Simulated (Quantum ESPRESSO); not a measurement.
# Atoms in BaPtP

BaPtP (space group P2₁3, No. 198), a = 6.440 Å. The picture shows the structure after relaxing cell and atoms with PBEsol with D3(BJ) dispersion in Quantum ESPRESSO.

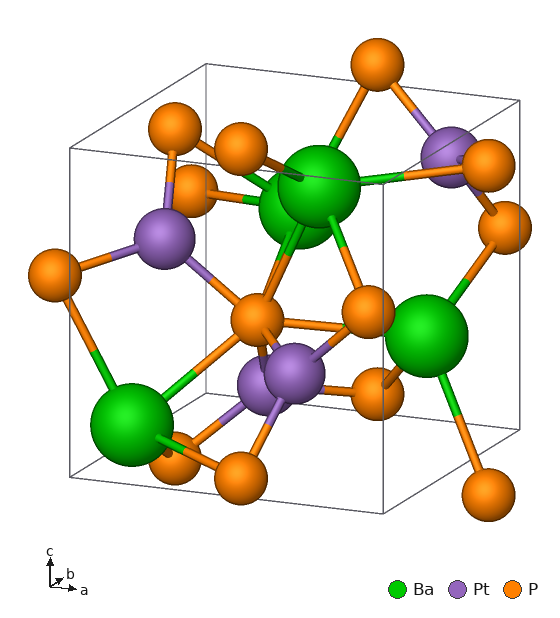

The frame is the conventional cell. Atoms beyond the cell are drawn where they complete the neighbours of those inside.

## Questions

1. How many P atoms surround each Ba, and how far away?
2. By how many P atoms is Pt surrounded, and in which shape?
3. And seen from P: to which atoms is it bound?

## Answers

1. Four P, 3.11–3.21 Å away.
2. Three P, in a flat triangle, 2.32 Å away.
3. To four Ba and three Pt.

Cost of the run (Quantum ESPRESSO's pw.x, cell relaxation, PBEsol+D3(BJ), BaPPt, 12 atoms, k-mesh 4×4×4, cutoff 612.3 eV): 19 min of wall time on 4 MPI ranks of Arm Neoverse V1, shared host.

[This study's Quantum ESPRESSO runs used version 7.5.]
